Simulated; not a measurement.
# Bi2WO6 (Aea2): the gap up the ladder of methods, part 2 of 2

Wanted: a ladder of band gaps for Bi2WO6 (Aea2), from density functionals to G0W0.

Density functionals, hybrids and G0W0, plane waves, PAW. Known limits of the many-body steps: finite bands, screening cutoff and k mesh; no spin-orbit coupling in G0W0.

So far. Step 4 (HSE06 on the 4×4×4 mesh): Over mesh and listed points the gap is 3.035 eV, direct, at k = (0.000, 0.500, -0.500). HSE06 against r2SCAN: 3.035 − 2.260 = +0.775 eV. The runs also differ in plane-wave cutoff (500 eV and 420 eV), so how much of this comes from the functional alone is not known. Step 5 (HSE06+SOC on the 4×4×4 mesh): Over mesh and listed points the gap is 3.067 eV, direct, at k = (0.000, 0.500, -0.500).

### Step 6. G0W0@r2SCAN, 4×4×4 mesh, 1483 empty bands, screening to 190 eV, hard PAW files

G0W0 replaces the xc potential by a self-energy built once from the orbitals of the start. Levels are corrected in the window of bands that the input names, at points of the mesh.

This step: G0W0 on r2SCAN, plane waves, PAW.

input.yaml

```yaml
crystal:
  lattice:
    - [5.48711112, 0.0, 0.0]
    - [0.0, 8.27625207, 2.74669485]
    - [0.0, -8.27625207, 2.74669485]
  atoms:
    - { symbol: Bi, position: [0.02362751, 0.71236433, 0.36571111] }
    - { symbol: Bi, position: [0.97637249, 0.36571111, 0.71236433] }
    - { symbol: Bi, position: [0.47637249, 0.21236433, 0.86571111] }
    - { symbol: Bi, position: [0.52362751, 0.86571111, 0.21236433] }
    - { symbol: W, position: [0.5, 0.50632939, 0.50632939] }
    - { symbol: W, position: [0.0, 0.00632939, 0.00632939] }
    - { symbol: O, position: [0.41903716, 0.54321996, 0.32793925] }
    - { symbol: O, position: [0.58096284, 0.32793925, 0.54321996] }
    - { symbol: O, position: [0.08096284, 0.04321996, 0.82793925] }
    - { symbol: O, position: [0.91903716, 0.82793925, 0.04321996] }
    - { symbol: O, position: [0.24442723, 0.19598959, 0.23919303] }
    - { symbol: O, position: [0.75557277, 0.23919303, 0.19598959] }
    - { symbol: O, position: [0.7622444, 0.00908548, 0.51016787] }
    - { symbol: O, position: [0.2377556, 0.51016787, 0.00908548] }
    - { symbol: O, position: [0.7377556, 0.50908548, 0.01016787] }
    - { symbol: O, position: [0.2622444, 0.01016787, 0.50908548] }
    - { symbol: O, position: [0.74442723, 0.73919303, 0.69598959] }
    - { symbol: O, position: [0.25557277, 0.69598959, 0.73919303] }
kpoints:
  mp_grid: { grid: [4, 4, 4] }
hamiltonian:
  xc: r2scan
  pseudopotentials: { kind: paw, source: dft }
scf:
  occupations: { method: fixed }
gw:
  n_empty_bands: 1483
  ecut_chi: 190.0
  qp_bands: [v4, c4]
  qp_kpoints: band_edges
  screening: { model: contour_deformation }
```

The run is started by

```
$ dft run input.yaml --threads 32 --pin off --max-ram 129024MiB --backend cuda --events-out ev --progress --plain --runs-dir out --devices 1 --max-vram 157GiB  # rebuilt from the run's record
```

Numbers of over 12 decimals in the logs are rounded to 6 here.

The log of the run:

```text
GPUs: using 1 of 1 available (devices: 1).
[...]
Crystal: 18 atoms, lattice volume = 249.470 Å³
Basis set: ecut = 1050 eV, 19293 PW (Γ), exchange–correlation on 288×432×432 points (64 copies of the dense FFT grid, shifted against one another)
Bands: 132, of which v1, the nominal top of the filled ones, is band 110 counted from 1 (109 counted from 0)
Symmetry: 4 space group operations
[...]
k-points: 21 of 64 (time reversal used)
[...]
14   112     14.0380   -15.7580    -4.6330   -21.0903  0.7735    14.7438    14.7373  root
    14   113     14.6164   -16.0341    -4.5261   -21.2700  0.7724    15.3331    15.3263  root
[...]
20   111     13.9005   -14.6602    -4.3902   -19.6569  0.7858    14.5112    14.5069  root
    20   112     13.9005   -14.6602    -4.3902   -19.6569  0.7858    14.5112    14.5069  root
    20   113     14.3453   -14.8003    -4.5137   -19.9345  0.7827    14.9706    14.9658  root
    20   114     14.3453   -14.8003    -4.5137   -19.9345  0.7827    14.9706    14.9658  root
[key lines of the parts left out:]
SCF converged after 12 iterations
```

Elapsed: 9.5 min, on 1 × NVIDIA GB200 with 32 threads of Arm Neoverse V2, shared host; peak memory 28 GiB.

This step gave:

```yaml
bands_summed: 1593
rpa_eps_infinity_on_this_mesh_eigenvalues: 5.231, 5.398, 5.435
plane_waves_in_the_screening_matrix: 1493
g0w0_gap_over_the_corrected_points: 3.238 eV
k_of_the_valence_top: 0, -0.5, -0.5
k_of_the_conduction_bottom: 0, -0.5, -0.5
starting_gap_on_the_mesh: 2.269 eV
z_at_the_valence_top: 0.7527
z_at_the_conduction_bottom: 0.7835
least_direct_g0w0_gap_over_the_corrected_points: 3.238 eV
```

Over all 21 irreducible mesh points the G0W0 gap is 3.238 eV, direct, at k = (0.000, -0.500, -0.500). The r2SCAN gap of this run on the mesh is 2.269 eV. The two states that bound the G0W0 gap lie that far apart at the start, so the correction of the gap is 3.238 − 2.269 = +0.969 eV.

### Step 7. Gap and time by level

Each gap is the least one over the points named; times are wall times on shared hosts, not benchmarks. A G0W0 time includes the run's own self-consistent start. Runs with listed points see these and the mesh alone, so an edge that moves elsewhere is missed. Rows marked * are further runs, not shown as steps, whose inputs differ from the G0W0 step on the same start in the columns given; solver thresholds can differ too. Symmetry makes (0.000, 0.500, -0.500) and (0.000, -0.500, -0.500) one point.

```csv
level,mesh,"files, cutoff","bands summed, screening",points,gap (eV),valence top,conduction bottom,least direct gap (eV),time
r2SCAN,4×4×4,"soft_2 PAW, 500 eV",-,mesh and path,2.260,"(0.000, 0.500, -0.500)","(0.000, 0.500, -0.500)",2.260,3 s
r2SCAN+SOC,4×4×4,"soft_2 PAW, 500 eV",-,mesh and listed points,2.287,"(0.000, 0.500, -0.500)","(0.000, 0.500, -0.500)",2.287,4.9 s
HSE06,4×4×4,"soft_2 PAW, 420 eV",-,mesh and listed points,3.035,"(0.000, 0.500, -0.500)","(0.000, 0.500, -0.500)",3.035,22 s
HSE06+SOC,4×4×4,"soft_2 PAW, 420 eV",-,mesh and listed points,3.067,"(0.000, 0.500, -0.500)","(0.000, 0.500, -0.500)",3.067,83 s
G0W0@r2SCAN*,4×4×4,"hard PAW, 1050 eV","854, 120 eV",all 21 irreducible mesh points,3.204,"(0.000, -0.500, -0.500)","(0.000, -0.500, -0.500)",3.204,3.9 min
G0W0@r2SCAN,4×4×4,"hard PAW, 1050 eV","1593, 190 eV",all 21 irreducible mesh points,3.238,"(0.000, -0.500, -0.500)","(0.000, -0.500, -0.500)",3.238,9.5 min
```

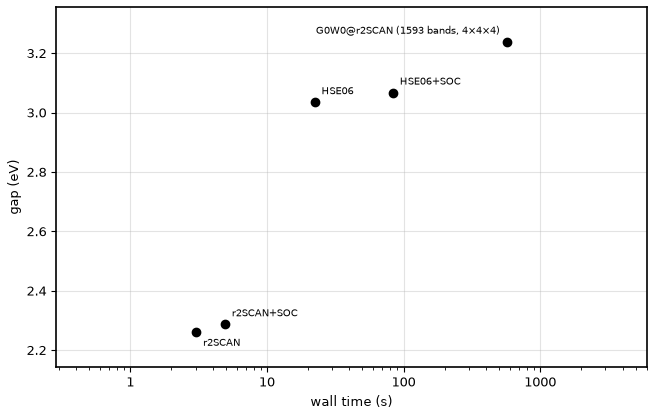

Gap against wall time for the runs shown as steps.

### Step 8. Results

```
r2SCAN, over mesh and path                                           : 2.260 eV
r2SCAN+SOC, over mesh and listed points                              : 2.287 eV
HSE06, over mesh and listed points                                   : 3.035 eV
HSE06+SOC, over mesh and listed points                               : 3.067 eV
G0W0@r2SCAN (1593 bands, 4×4×4), over all 21 irreducible mesh points : 3.238 eV
known limits                                                         : finite bands, screening cutoff and k mesh; no spin-orbit coupling in G0W0
```

**Reading.** The rows run from 2.260 eV (r2SCAN) to 3.238 eV (G0W0@r2SCAN (1593 bands, 4×4×4)). They differ in files, plane-wave cutoff, bands and screening cutoff of G0W0 and the points over which the gap was sought as well as in level, so only pairs that share these are like for like. r2SCAN+SOC against r2SCAN: 2.287 − 2.260 = +0.027 eV, with the same mesh, set of files (read in its fully relativistic form for the spin-orbit run) and cutoff, and both edges at the same k points. The spin-orbit run sees mesh and listed points alone, so its gap is an upper bound: the coupling can move an edge off these points, the more so as this crystal has no centre of inversion, and the change over the zone, its sign included where it is small, is not known. HSE06+SOC against HSE06: 3.067 − 3.035 = +0.032 eV, with the same mesh, set of files (read in its fully relativistic form for the spin-orbit run) and cutoff, and both edges at the same k points. The spin-orbit run sees mesh and listed points alone, so its gap is an upper bound: the coupling can move an edge off these points, the more so as this crystal has no centre of inversion, and the change over the zone, its sign included where it is small, is not known. G0W0@r2SCAN (1593 bands, 4×4×4) moves the gap of its own start on the mesh by 3.238 − 2.269 = +0.969 eV, between the same two levels. Both edges that r2SCAN shows over mesh and path lie at k points where levels were corrected. Levels at other points were not corrected, so a lower G0W0 gap elsewhere in the zone is not ruled out. What spin-orbit coupling does to the G0W0 levels was not computed, so no sum with the G0W0 gap is formed. For G0W0@r2SCAN: from 854 bands and 120 eV to 1593 bands and 190 eV the gap moves by 3.238 − 3.204 = +0.034 eV; bands and screening cutoff rise together, so their parts are not told apart. Two runs can't test a law of convergence, so the limit is not known. The G0W0 runs are scalar-relativistic. No pair of G0W0 runs that differ in the mesh alone is shown (4×4×4 is a supercell whose nearest images lie 22 Å apart), so the error from the mesh is not known here. G0W0 is shown with one set of atomic data (hard PAW), so the error from the files is not known here. Failed or unusable runs of this series, left out of the table: G0W0@HSE06 (4×4×4 mesh, hard PAW files, 930 eV, 1483 empty bands) reached its time limit after 15 min; G0W0@PBE0 (4×4×4 mesh, hard PAW files, 930 eV, 1483 empty bands) reached its time limit after 11 min.

[Paths, hosts, dates, memory and timing lines, banners, echoed tables and standing remarks are left out of the program output.]

[Logs are printed without paths, hosts, clocks, repeated set-up lines and the standing remarks that a program may print on its own settings, such as how far it seeks lower states.]

[Runs of the session that timed out or met a known fault of the program may be left out.]

[Cells called generated may have been cut or substituted from an entry of the Crystallography Open Database or the Materials Project.]

[Hosts, paths, dates, database ids (printed as entryN), source tags and the programs' standing remarks are cut or masked in the printed files.]

[Where an RPA ε∞ is given, it is that of the G0W0 mesh and is not shown converged in it. Names of k-points follow the symmetry that the program found, which can be lower than the space group named. Band edges on a path are those of the sampled points; other points can move an edge, and change direct to indirect where valleys lie close.]

[Hybrid gaps are those of their k-mesh and are not shown converged in it.]
